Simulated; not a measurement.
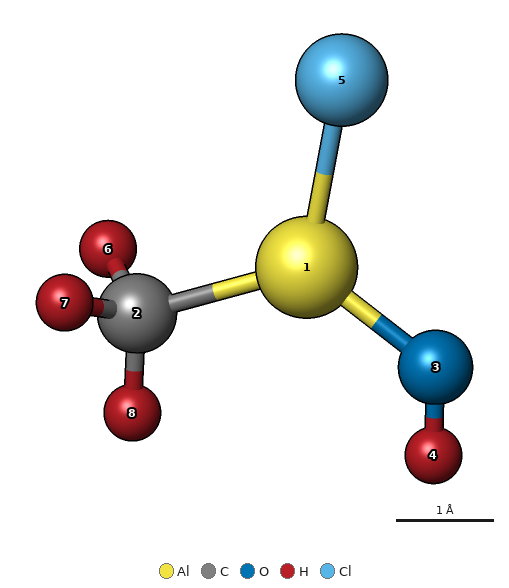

Figure 1. The structure as given in the input (ball-and-stick view, seen at a tilt; atoms are numbered from 1 in the order of the input). Sticks mark near contacts.

# Run report: CH4AlClO, nudged elastic band

The run: nudged elastic band of CH4AlClO. Method and program: RKS PBE0-D4/def2-SVP.

Figures and captions count atoms from 1; the log counts them from 0 in places.

The input:
```yaml
crystal:
  periodic: [false, false, false]
  atoms:
    - {symbol: Al, position_ang: [-0.502976, 0.637124, -0.072300]}
    - {symbol: C, position_ang: [0.839033, -0.615519, 0.543034]}
    - {symbol: O, position_ang: [-1.432726, 0.463840, -1.472795]}
    - {symbol: H, position_ang: [-1.360266, -0.280624, -2.067142]}
    - {symbol: Cl, position_ang: [-0.895409, 2.377018, 1.025209]}
    - {symbol: H, position_ang: [0.609512, -0.956247, 1.556712]}
    - {symbol: H, position_ang: [1.819253, -0.131888, 0.588156]}
    - {symbol: H, position_ang: [0.923481, -1.493705, -0.100774]}
basis:
  gaussian: {orbitals: def2-SVP}
hamiltonian: {xc: pbe0, dispersion: d4}
neb:
  images: 5
  climbing: true
  max_iterations: 40
  initial_path: idpp
  final_atoms:
    - {symbol: Al, position_ang: [-1.126191, 1.200179, -0.368974]}
    - {symbol: C, position_ang: [0.688424, -0.805707, 0.160460]}
    - {symbol: O, position_ang: [-1.787066, 0.658967, -1.715511]}
    - {symbol: H, position_ang: [-0.012511, -0.743645, -0.687763]}
    - {symbol: Cl, position_ang: [-0.569677, 2.263197, 1.314901]}
    - {symbol: H, position_ang: [0.167965, -0.850536, 1.118444]}
    - {symbol: H, position_ang: [1.405167, 0.017055, 0.159483]}
    - {symbol: H, position_ang: [1.233790, -1.739510, 0.019061]}
```

Run on 4 threads of Arm Neoverse V1, 23 GiB of memory available, shared host.

Launched with:
```bash
dft run in.yaml --threads 4 --pin off --events-out ev --progress --plain --max-ram 9574MiB
```

What the program printed:
```
Functional definition: PBE0
  name "PBE0"
  cite "Adamo & Barone, J. Chem. Phys. 110, 6158 (1999) doi:10.1063/1.478522"
  cite "Perdew, Burke & Ernzerhof, Phys. Rev. Lett. 77, 3865 (1996) doi:10.1103/PhysRevLett.77.3865"
  parent pbe
  parameter a = 0.25
  parameter kappa = 0.804
  parameter beta = 0.06672455060314922
  exchange = (1 - a)*pbe_x(kappa = kappa, mu = beta*pi^2/3) + a*exact_x
  correlation = pbe_c(beta = beta)
857 factors; integrals over basis functions are off by at most 3.2e-4 eV
mean field evaluation 1: about -22244.7289 eV, gradient 6.5e1 eV
mean field evaluation 2: about -22234.3983 eV, gradient 9.5e1 eV
mean field evaluation 4: about -22253.3392 eV, gradient 3.7e0 eV
mean field evaluation 8: about -22253.3838 eV, gradient 3.4e-2 eV
mean field -22253.38378146 eV, -817.7967700834 hartree, gradient 4.8e-6 eV, S^2 0.000000; 0 other end points of the search recorded, 0 dependent functions left out
the calculation of the forces begins
reference -22253.38380856 eV, -817.7967710792 hartree; 24, 24 occupied and 60, 60 virtual orbitals, 857 factors
858 factors; integrals over basis functions are off by at most 1.1e-3 eV
mean field evaluation 16: about -22238.6544 eV, gradient 7.5e1 eV
mean field evaluation 32: about -22250.7468 eV, gradient 6.7e-5 eV
mean field -22250.74676819 eV, -817.6998616330 hartree, gradient 6.7e-5 eV, S^2 0.000000; 0 other end points of the search recorded, 0 dependent functions left out
[... from here on the field's lines of each further geometry are left out, up to the last ...]
WARN: NEB end point (image 0): max|allowed force component| = 2.687e-1 eV/Å (the criterion of neb.relax_end_points is 1.000e-2). That is over neb.f_tol: it is no minimum, so the barrier can be far off. Relax it first
WARN: NEB end point (image 6): max|allowed force component| = 3.188e-1 eV/Å (the criterion of neb.relax_end_points is 1.000e-2). That is over neb.f_tol: it is no minimum, so the barrier can be far off. Relax it first
NEB iter   1: max|band force component| = 4.594e0 eV/Å  barrier→ = 5.2905 eV  barrier← = 2.6664 eV  Δτ_max = 0.2000 Å  (186 SCF iters)
NEB iter   2: max|band force component| = 4.038e0 eV/Å  barrier→ = 4.2540 eV  barrier← = 1.6298 eV  Δτ_max = 0.2000 Å  (152 SCF iters)
NEB iter   3: max|band force component| = 5.949e0 eV/Å  barrier→ = 3.7564 eV  barrier← = 1.1322 eV  Δτ_max = 0.1007 Å  (150 SCF iters)
NEB iter   4: max|band force component| = 3.731e0 eV/Å  barrier→ = 3.3669 eV  barrier← = 0.7428 eV  Δτ_max = 0.2000 Å  (145 SCF iters)
NEB iter   5: max|band force component| = 1.337e0 eV/Å  barrier→ = 2.8028 eV  barrier← = 0.1787 eV  Δτ_max = 0.1002 Å  (140 SCF iters)
NEB iter   6: max|band force component| = 1.286e0 eV/Å  barrier→ = 2.9611 eV  barrier← = 0.3370 eV  Δτ_max = 0.0503 Å  (136 SCF iters)
NEB iter   7: max|band force component| = 9.521e-1 eV/Å  barrier→ = 2.9272 eV  barrier← = 0.3031 eV  CI = image 4  Δτ_max = 0.1009 Å  (134 SCF iters)
NEB iter   8: max|band force component| = 5.680e-1 eV/Å  barrier→ = 2.9589 eV  barrier← = 0.3348 eV  CI = image 4  Δτ_max = 0.0939 Å  (133 SCF iters)
NEB iter   9: max|band force component| = 2.029e-1 eV/Å  barrier→ = 2.9977 eV  barrier← = 0.3736 eV  CI = image 4  Δτ_max = 0.0496 Å  (138 SCF iters)
NEB iter  10: max|band force component| = 7.894e-2 eV/Å  barrier→ = 2.9959 eV  barrier← = 0.3718 eV  CI = image 4  Δτ_max = 0.0143 Å  (135 SCF iters)
NEB iter  11: max|band force component| = 5.145e-2 eV/Å  barrier→ = 2.9956 eV  barrier← = 0.3715 eV  CI = image 4  Δτ_max = 0.0084 Å  (124 SCF iters)
the calculation of the forces begins
reference -22251.27207638 eV, -817.7191663529 hartree; 24, 24 occupied and 60, 60 virtual orbitals, 857 factors
these checks for a lower state are left out or cut short: stability, starts, cluster_reference, orbital_swaps, neighbouring_geometries, increment
858 factors; integrals over basis functions are off by at most 1.1e-3 eV
mean field -22250.46007463 eV, -817.6893258392 hartree, gradient 1.6e-6 eV, S^2 0.000000; 0 other end points of the search recorded, 0 dependent functions left out
the calculation of the forces begins
reference -22250.46010179 eV, -817.6893268373 hartree; 24, 24 occupied and 60, 60 virtual orbitals, 858 factors
NEB iter  12: max|band force component| = 1.329e-2 eV/Å  barrier→ = 2.9956 eV  barrier← = 0.3715 eV  CI = image 4  CI's point: of a kind that is not told: the force calls were inconclusive, a negative curvature could not be distinguished from the path's own, the only one lies far off the path, or fixed occupations may fill a level only in part  Δτ_max = 0.0000 Å  (1004 SCF iters)
```

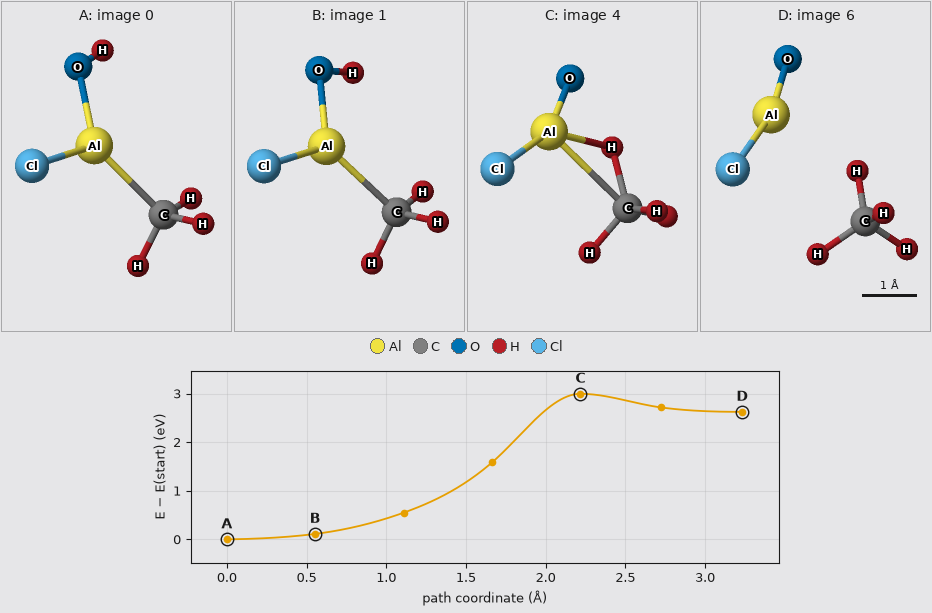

Figure 2. Images of the last band (counted from 0; ball-and-stick, seen at an oblique angle) above the energy along the path; the line is a cubic interpolation that uses the forces. The highest image is number 4, 2.996 eV above the start and 0.371 eV above the end (the climbing image); the end lies 2.624 eV above the start. The path is 3.23 Å long. The band converged in 12 iterations. The end points carry forces over 0.1 eV/Å, so they aren't fully relaxed minima and the barriers are approximate.

```
Total energy: -22250.51092256 eV, -817.6911944661 hartree
Atom 0 at    -0.685551     1.102340     0.102364 Å, force    -0.002012    -0.000401    -0.001277 eV/Å
Atom 1 at     0.476087    -0.732881    -0.044007 Å, force    -0.003710    -0.005907    -0.007710 eV/Å
Atom 2 at    -1.474173     0.719976    -1.273998 Å, force     0.002007     0.001688     0.001368 eV/Å
Atom 3 at    -0.431536    -0.301595    -0.843813 Å, force    -0.000001    -0.002819     0.003998 eV/Å
Atom 4 at    -0.140593     2.181094     1.792812 Å, force    -0.000031    -0.000309    -0.001267 eV/Å
Atom 5 at     0.204599    -1.096355     0.960231 Å, force    -0.002406    -0.001043     0.003113 eV/Å
Atom 6 at     1.462993    -0.244269    -0.018106 Å, force     0.006321     0.002349    -0.000328 eV/Å
Atom 7 at     0.588076    -1.628311    -0.675384 Å, force    -0.000167     0.006443     0.002104 eV/Å
Dipole moment:     0.558102    -0.301170     0.457877 e Å
```

The last band as extended XYZ (Å, eV, eV/Å):
```
8
Properties=species:S:1:pos:R:3:forces:R:3 image=0 energy=-22253.50651
Al   -0.5030    0.6371   -0.0723    0.1606  -0.0193   0.1942
C     0.8390   -0.6155    0.5430   -0.1888   0.1654  -0.0952
O    -1.4327    0.4638   -1.4728   -0.1284   0.0610  -0.1130
H    -1.3603   -0.2806   -2.0671   -0.0402  -0.1135  -0.1595
Cl   -0.8954    2.3770    1.0252   -0.0346   0.1173   0.0633
H     0.6095   -0.9562    1.5567   -0.0655  -0.0910   0.2687
H     1.8193   -0.1319    0.5882    0.2598   0.1303   0.0086
H     0.9235   -1.4937   -0.1008    0.0371  -0.2501  -0.1671
8
Properties=species:S:1:pos:R:3:forces:R:3 image=1 energy=-22253.39318
Al   -0.5135    0.7571    0.0175    0.0550  -0.0610   0.0189
C     0.7623   -0.6292    0.4280    0.0746  -0.0211   0.0786
O    -1.4120    0.4916   -1.4084   -0.0413   0.0855   0.0216
H    -1.1189   -0.3444   -1.7886   -0.2343   0.0717  -0.2419
Cl   -0.7826    2.4552    1.2177   -0.0748   0.0079  -0.0918
H     0.5521   -1.0735    1.4119    0.0992  -0.0489   0.0802
H     1.7846   -0.2235    0.4473    0.0929  -0.0501   0.0823
H     0.7279   -1.4334   -0.3254    0.0286   0.0160   0.0521
8
Properties=species:S:1:pos:R:3:forces:R:3 image=2 energy=-22252.95673
Al   -0.5459    0.8529    0.0592    0.2079  -0.2019   0.0929
C     0.6563   -0.6426    0.2761    0.1831   0.0005   0.2430
O    -1.3948    0.4953   -1.3788   -0.1122   0.2298   0.0551
H    -0.8926   -0.3322   -1.4775   -0.5425   0.0052  -0.7029
Cl   -0.5571    2.4056    1.4604   -0.1875   0.0938  -0.1623
H     0.4322   -1.0894    1.2530    0.2945  -0.1592   0.2202
H     1.6760   -0.2365    0.2821    0.2702  -0.1627   0.2288
H     0.6259   -1.4530   -0.4743   -0.1134   0.1946   0.0252
8
Properties=species:S:1:pos:R:3:forces:R:3 image=3 energy=-22251.92320
Al   -0.6002    0.9668    0.0910    0.7048  -0.6172   0.3573
C     0.5508   -0.6714    0.1101    0.2549   0.2420   0.5616
O    -1.3758    0.5094   -1.3386    0.4349  -0.5086   0.0962
H    -0.6974   -0.2521   -1.1472   -1.6913   0.5801  -1.6739
Cl   -0.3253    2.2996    1.6634   -0.2297   0.2371  -0.0857
H     0.2956   -1.0844    1.0917    0.4625  -0.2392   0.4008
H     1.5526   -0.2288    0.1133    0.4535  -0.2208   0.3877
H     0.5997   -1.5390   -0.5835   -0.3895   0.5266  -0.0440
8
Properties=species:S:1:pos:R:3:forces:R:3 image=4 energy=-22250.51089
Al   -0.6856    1.1023    0.1024   -0.0020  -0.0004  -0.0013
C     0.4761   -0.7329   -0.0440   -0.0037  -0.0059  -0.0077
O    -1.4742    0.7200   -1.2740    0.0020   0.0017   0.0014
H    -0.4315   -0.3016   -0.8438    0.0000  -0.0028   0.0040
Cl   -0.1406    2.1811    1.7928    0.0000  -0.0003  -0.0013
H     0.2046   -1.0964    0.9602   -0.0024  -0.0010   0.0031
H     1.4630   -0.2443   -0.0181    0.0063   0.0023  -0.0003
H     0.5881   -1.6283   -0.6754   -0.0002   0.0064   0.0021
8
Properties=species:S:1:pos:R:3:forces:R:3 image=5 energy=-22250.79273
Al   -0.8003    1.2820    0.1184   -0.1371   0.1508  -0.0454
C     0.4908   -0.8417   -0.1222    0.0304  -0.0726  -0.0246
O    -1.6649    1.0571   -1.2180   -0.1583   0.2086  -0.0135
H    -0.3128   -0.3729   -0.7585    0.1426  -0.1128   0.0783
Cl    0.0295    2.0274    1.8707    0.0400  -0.0742  -0.0122
H     0.1663   -1.1171    0.8916   -0.0285   0.0198  -0.0118
H     1.4300   -0.2718   -0.0892   -0.0176   0.0201  -0.0163
H     0.6612   -1.7630   -0.6925    0.1286  -0.1397   0.0454
8
Properties=species:S:1:pos:R:3:forces:R:3 image=6 energy=-22250.88236
Al   -0.8820    1.4318    0.1306    0.1169   0.0271   0.1749
C     0.5143   -0.9270   -0.1581   -0.0574   0.0503  -0.0296
O    -1.8304    1.3775   -1.1502   -0.2148  -0.0455  -0.3188
H    -0.2712   -0.5285   -0.8205   -0.1611   0.1145  -0.1070
Cl    0.1266    1.9138    1.8700    0.0943  -0.0053   0.1182
H     0.1395   -1.1247    0.8475   -0.0920  -0.0489   0.2623
H     1.3838   -0.2693   -0.1133    0.2251   0.1692   0.0175
H     0.8194   -1.8736   -0.6057    0.0890  -0.2615  -0.1174
```

Results in brief:

| quantity | value |
| --- | --- |
| outcome | converged |
| highest image above the start | 2.996 eV |
| highest image above the end | 0.371 eV |
| dipole moment (one image of the band) | 3.76 D |
| wall time | 89 s (CPU time 5.3 min) |
| peak memory | 0.43 GiB |
